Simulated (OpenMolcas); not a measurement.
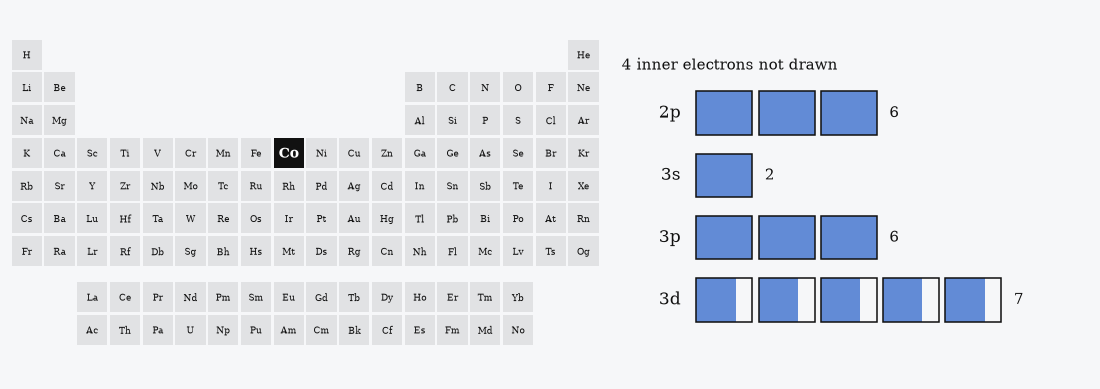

*Left, the place of cobalt in the periodic table; right, the outer shells of the leading configuration of the lowest level: a box for each of the 2l + 1 orbitals, shaded by the share of the shell that is filled, with the electron count at the right.*

# Run report: Co²⁺, multiconfigurational calculation (part 1 of 2)

System: Co²⁺, among 6 point charges of −2 e at 2.22 Å, octahedron (Oh), whose field is part of the energies.
Method: state-averaged CASSCF, active space 7 electrons in the shell 3d, basis ANO-RCC-VDZP, DKH2 scalar Hamiltonian, spin-orbit coupling by RASSI with atomic mean-field integrals (OpenMolcas).

### Input file
```
&GATEWAY
Coord
1

Co 0.0 0.0 0.0
Basis=ANO-RCC-VDZP
Group=XYZ
NoMove
AngMom=0.0 0.0 0.0
AMFI
XField
3 Angstrom 0
2.220000 0.000000 0.000000 -2.000000
0.000000 2.220000 0.000000 -2.000000
0.000000 0.000000 2.220000 -2.000000
&SEWARD
&RASSCF
FileOrb=start.orb
Symmetry=1
Spin=4
nActEl=7 0 0
Inactive=3 6
Ras2=5 0
CIRoot=10 10 1
SDav=10
CIMx=300
Iter=120 100
PrWF=0.3
OrbListing=Nothing
MaxOrb=0
>>> COPY $Project.JobIph JOB001
&RASSCF
FileOrb=start.orb
Symmetry=1
Spin=2
nActEl=7 0 0
Inactive=3 6
Ras2=5 0
CIRoot=40 40 1
SDav=40
CIMx=300
Iter=120 100
PrWF=0.3
OrbListing=Nothing
MaxOrb=0
>>> COPY $Project.JobIph JOB002
&RASSI
NrOfJobIphs=2 10 40
1 2 3 4 5 6 7 8 9 10
1 2 3 4 5 6 7 8 9 10 11 12 13 14 15 16 17 18 19 20 21 22 23 24 25 26 27
28 29 30 31 32 33 34 35 36 37 38 39 40
IphNames
JOB001
JOB002
EJob
SpinOrbit
DIPRint=1.0
SOCoupling=1000.0
Subsets=2
Property=9
'ANGMOM' 1 'ANGMOM' 2 'ANGMOM' 3 'MLTPL  1' 1 'MLTPL  1' 2 'MLTPL  1' 3
'AMFI' 1 'AMFI' 2 'AMFI' 3
SOProperty=3
'ANGMOM' 1 'ANGMOM' 2 'ANGMOM' 3
```

The file start.orb holds starting orbitals from an earlier step. A driver script formed the levels outside the program, from RASSI's spin-orbit matrix and the active-space energies, averaged over the components of each term or state.

Run as:
```bash
OMP_NUM_THREADS=1 MOLCAS_MEM=1689 MOLCAS_PROJECT=a pymolcas a.inp > a.log  # once for each step of the input, in one work folder
```

### Output (extracts)
```
--- SEWARD ---
Basis set label: CO.ANO-RCC...5S4P2D1F.

      Electronic valence basis set:
      ------------------
      Associated Effective Charge  27.000000 au
      Associated Actual Charge     27.000000 au
      Nuclear Model: Point charge

      Shell  nPrim  nBasis  Cartesian Spherical Contaminant
         s      21       5        X
         p      15       4        X
         d      10       2                 X
         f       6       1                 X
                  Relativistic Douglas-Kroll-Hess integrals:
                    - DKH order of Hamiltonian: 2
                    - DKH order of Properties : 0
                  Atomic mean-field integrals
--- RASSCF ---
Wave function specifications:
      -----------------------------

      Number of closed shell electrons          18
      Number of electrons in active shells       7
      Max number of holes in RAS1 space          0
      Max nr of electrons in RAS3 space          0
      Number of inactive orbitals                9
      Number of active orbitals                  5
      Number of secondary orbitals              20
      Spin quantum number                      1.5
      State symmetry                             1
Orbital specifications:
      -----------------------

      Symmetry species                           1   2
                                                ag  au
      Frozen orbitals                            0   0
      Inactive orbitals                          3   6
      Active orbitals                            5   0
      RAS1 orbitals                              0   0
      RAS2 orbitals                              5   0
      RAS3 orbitals                              0   0
      Secondary orbitals                         7  13
      Deleted orbitals                           0   0
      Number of basis functions                 15  19
      Number of CSFs                            10
      Number of root(s) required                10
      Iter CI   SX   CI       RASSCF       Energy    max ROT     max BLB   max BLB  Level Ln srch  Step   QN
          iter iter root      energy       change     param      element    value   shift minimum  type update
 Nr of preliminary CI iterations:   1
      Total energies have been shifted. Add                -1000.00 au
        1   1    5    0  -396.64710919    0.00E+00  -7.35E-02    6  13 1  2.48E-01*  0.58   0.00    SX    NO
        2   1    5    0  -396.69310230   -4.60E-02*  2.60E-02    6  12 2  1.66E-01*  0.79   0.00    SX    NO
        3   1    5    0  -396.70344415   -1.03E-02* -1.37E-02    6  12 2 -4.97E-02*  0.69   0.00    SX    NO
        4   1    5    0  -396.70517571   -1.73E-03* -5.71E-03    6  12 2  2.90E-02*  0.73   0.00    SX    NO
        5   1    5    0  -396.70555886   -3.83E-04* -1.92E-03    6  12 2 -1.16E-02*  0.71   0.70    QN   YES
        6   1    4    0  -396.70565483   -9.60E-05* -3.72E-04    8  15 1  1.20E-03*  0.72   1.03    QN   YES
        7   1    4    0  -396.70565640   -1.57E-06* -2.75E-04    8  15 1  4.34E-04*  0.72   1.74    LS   YES
        8   1    4    0  -396.70565675   -3.47E-07*  5.55E-05    5  12 1 -2.14E-04*  0.72   1.00    QN   YES
        9   1    3    0  -396.70565680   -4.70E-08*  8.97E-06    4  11 1 -2.52E-05   0.72   1.11    QN   YES
       10   1    3    0  -396.70565680   -1.18E-09   1.38E-06    6  12 2 -1.10E-05   0.72   1.21    QN   YES
      Convergence after 10 iterations
       11   1    3    0  -396.70565680   -7.19E-11   1.38E-06    4  10 2 -1.25E-06   0.72   1.21    QN   YES
      Natural orbitals and occupation numbers for root  1
      sym 1:   1.098989   1.000000   1.901011   1.901011   1.098989
      Natural orbitals and occupation numbers for root  2
      sym 1:   1.957147   1.042853   1.042853   1.957147   1.000000
      Natural orbitals and occupation numbers for root  3
      sym 1:   1.960201   1.960201   1.000000   1.039799   1.039799
::    RASSCF root number  1 Total energy:  -1396.74049755
::    RASSCF root number  2 Total energy:  -1396.74049755
::    RASSCF root number  3 Total energy:  -1396.74049755
::    RASSCF root number  4 Total energy:  -1396.72791780
::    RASSCF root number  5 Total energy:  -1396.72791780
::    RASSCF root number  6 Total energy:  -1396.72791780
::    RASSCF root number  7 Total energy:  -1396.71241163
::    RASSCF root number  8 Total energy:  -1396.64630343
::    RASSCF root number  9 Total energy:  -1396.64630343
::    RASSCF root number 10 Total energy:  -1396.64630343
--- RASSCF ---
Wave function specifications:
      -----------------------------

      Number of closed shell electrons          18
      Number of electrons in active shells       7
      Max number of holes in RAS1 space          0
      Max nr of electrons in RAS3 space          0
      Number of inactive orbitals                9
      Number of active orbitals                  5
      Number of secondary orbitals              20
      Spin quantum number                      0.5
      State symmetry                             1
Orbital specifications:
      -----------------------

      Symmetry species                           1   2
                                                ag  au
      Frozen orbitals                            0   0
      Inactive orbitals                          3   6
      Active orbitals                            5   0
      RAS1 orbitals                              0   0
      RAS2 orbitals                              5   0
      RAS3 orbitals                              0   0
      Secondary orbitals                         7  13
      Deleted orbitals                           0   0
      Number of basis functions                 15  19
      Number of CSFs                            40
      Number of root(s) required                40
      Iter CI   SX   CI       RASSCF       Energy    max ROT     max BLB   max BLB  Level Ln srch  Step   QN
          iter iter root      energy       change     param      element    value   shift minimum  type update
 Nr of preliminary CI iterations:   1
      Total energies have been shifted. Add                -1000.00 au
        1   1    3    0  -396.58419540    0.00E+00   4.83E-03    4  11 1 -1.55E-02*  0.72   0.00    SX    NO
        2   1    5    0  -396.58450210   -3.07E-04*  1.08E-03    6  10 2 -1.25E-02*  0.70   0.00    SX    NO
        3   1    4    0  -396.58454716   -4.51E-05* -8.54E-04    4  11 1 -2.73E-03*  0.71   0.00    SX    NO
        4   1    4    0  -396.58455515   -7.99E-06*  2.94E-04    6  10 2 -2.10E-03*  0.71   0.00    SX    NO
        5   1    4    0  -396.58455671   -1.56E-06*  1.15E-04    6  10 2  6.63E-04*  0.71   0.70    QN   YES
        6   1    3    0  -396.58455712   -4.09E-07*  8.27E-06    6  10 2 -4.97E-05   0.71   1.03    QN   YES
        7   1    3    0  -396.58455712   -3.84E-09  -2.62E-06    6  10 2 -1.85E-05   0.71   1.35    QN   YES
      Convergence after  7 iterations
        8   1    3    0  -396.58455712   -3.15E-10  -2.62E-06    4  11 1  4.47E-07   0.71   1.35    QN   YES
      Natural orbitals and occupation numbers for root  1
      sym 1:   1.851996   1.785790   0.452925   1.114620   1.794669
      Natural orbitals and occupation numbers for root  2
      sym 1:   1.835847   1.114620   0.452925   1.769641   1.826968
      Natural orbitals and occupation numbers for root  3
      sym 1:   1.459617   1.301130   1.086595   1.521716   1.630942
::    RASSCF root number  1 Total energy:  -1396.65578431
::    RASSCF root number  2 Total energy:  -1396.65578431
::    RASSCF root number  3 Total energy:  -1396.64967515
::    RASSCF root number  4 Total energy:  -1396.64967515
::    RASSCF root number  5 Total energy:  -1396.64967515
::    RASSCF root number  6 Total energy:  -1396.64960268
::    RASSCF root number  7 Total energy:  -1396.64960268
::    RASSCF root number  8 Total energy:  -1396.64960268
::    RASSCF root number  9 Total energy:  -1396.64462004
::    RASSCF root number 10 Total energy:  -1396.62370903
::    RASSCF root number 11 Total energy:  -1396.62370903
::    RASSCF root number 12 Total energy:  -1396.62370903
::    RASSCF root number 13 Total energy:  -1396.62061925
::    RASSCF root number 14 Total energy:  -1396.62061925
::    RASSCF root number 15 Total energy:  -1396.62061925
::    RASSCF root number 16 Total energy:  -1396.61873516
::    RASSCF root number 17 Total energy:  -1396.61873516
::    RASSCF root number 18 Total energy:  -1396.61873516
::    RASSCF root number 19 Total energy:  -1396.61606445
::    RASSCF root number 20 Total energy:  -1396.61606445
::    RASSCF root number 21 Total energy:  -1396.60820964
::    RASSCF root number 22 Total energy:  -1396.60820964
::    RASSCF root number 23 Total energy:  -1396.60820964
::    RASSCF root number 24 Total energy:  -1396.60692897
::    RASSCF root number 25 Total energy:  -1396.60692897
::    RASSCF root number 26 Total energy:  -1396.60433066
::    RASSCF root number 27 Total energy:  -1396.60433066
::    RASSCF root number 28 Total energy:  -1396.60433066
::    RASSCF root number 29 Total energy:  -1396.53510740
::    RASSCF root number 30 Total energy:  -1396.53510740
```

(Continued in part 2.) Outcome of the run: converged.

Timing: the OpenMolcas run behind this took 9.3 s (wall time) on one thread of Arm Neoverse V2. The host was shared with other jobs, which can slow a run.
